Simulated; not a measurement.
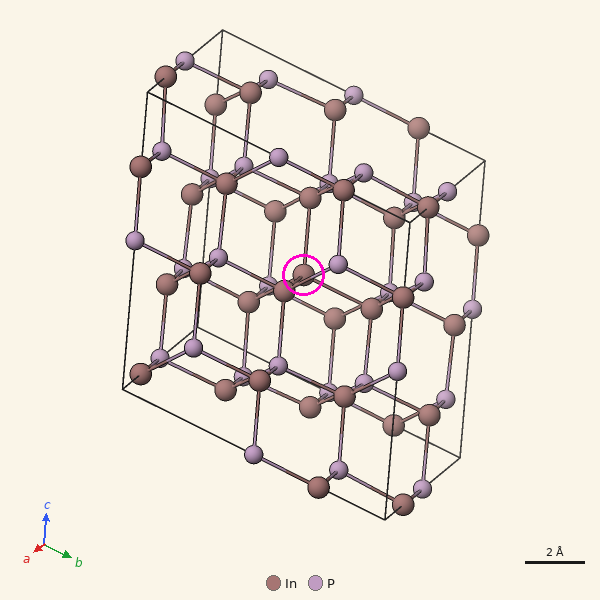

We look at a ball-and-stick model of the crystal slightly off an axis. Atoms at the boundary of the supercell (the box) are drawn once for each face, edge or corner they touch. The host is InP, in a cell of 32 sites, and the cell carries a charge of -2. A ring marks the defect's site.

Question: Where does the cell differ from the host, and how?

Answer: Indium on a phosphorus site (an antisite). It is bonded to four In in a tetrahedral arrangement at about 2.7 Å.

The atoms were relaxed in the host's cell with DFT PBE, scalar-relativistic, plane waves, PAW.

The PBE relaxation behind this (32 atoms in its input) took 36 s (wall time) on 4 threads of Arm Neoverse V2, with a peak memory of 2.5 GiB. The machine was shared with other jobs. The program was a development build.
